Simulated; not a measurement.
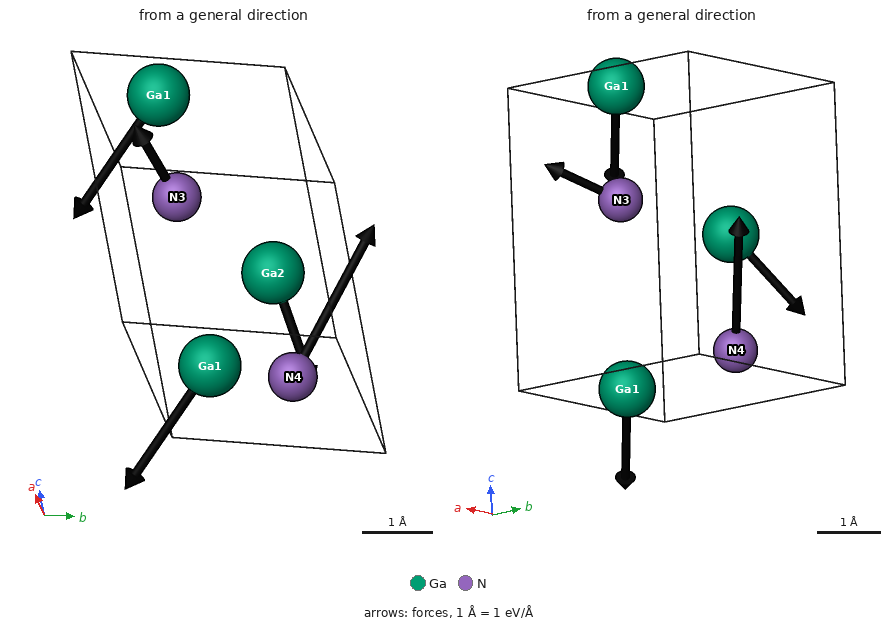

Structure drawing (spheres-only), viewed from two general directions. The box is the cell (the run's own, in a reduced setting); atoms on or close to its faces, edges and corners are drawn wherever they repeat. The arrows are the computed forces on the atoms.

System: GaN. Level of theory and settings: DFT PBE, scalar-relativistic, plane waves, PAW, a cutoff energy of 420 eV, k-points about 0.20 Å⁻¹ apart, Gaussian smearing of 0.05 eV, no spin polarisation.

Q: Are the atoms in equilibrium?

A: No. The atoms still feel forces of up to about 2.2 eV/Å, far above a usual threshold of 0.01 to 0.03 eV/Å.

Q: Which atom has the biggest force on it?

A: N4, about 2.2 eV/Å.

Q: How do the mean forces compare between the elements?

A: Mean magnitudes: about Ga 1.6 eV/Å, N 1.6 eV/Å.

Source of the structure: a structure as deposited in the Crystallography Open Database. The cell was then strained or its atoms displaced on purpose. It was run through an electronic-structure code as a DFT input.

The PBE single point behind this (4 atoms in its input) took 12 s of wall time on 2 threads of Intel Xeon Platinum 8488C (Sapphire Rapids), with a peak memory of 0.72 GiB. The host was shared, and the program was a development build.
